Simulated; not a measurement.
# Na on the Ca site in CaF₂: how the atoms around it move

Na on the Ca site in CaF₂, a crystal with space group Fm3̄m: charge state −1, in a supercell of 81 atoms. The atoms were relaxed with PBEsol.

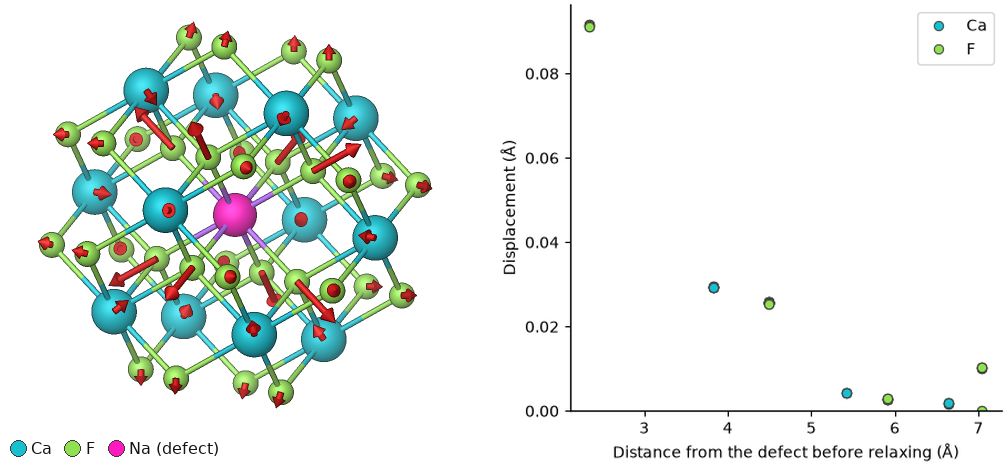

Left: the surroundings of the defect before relaxing, with arrows 16 times as long as the displacements. Right: how far each other atom moves.

The nearest neighbours of the Na atom are eight F. Their distance from it grows from 2.35 to 2.44 Å on average. The largest displacement of another atom is 0.09 Å; beyond 5.7 Å, half the shortest distance between a defect and its periodic image, no atom moves by more than 0.02 Å.

Cost of the run (relaxation of atoms, PBEsol, NaCa26F54, 81 atoms, charge -1, k-mesh 1×1×1, cutoff 420 eV): 84 s of wall time on 4 threads of Arm Neoverse V2, shared host.
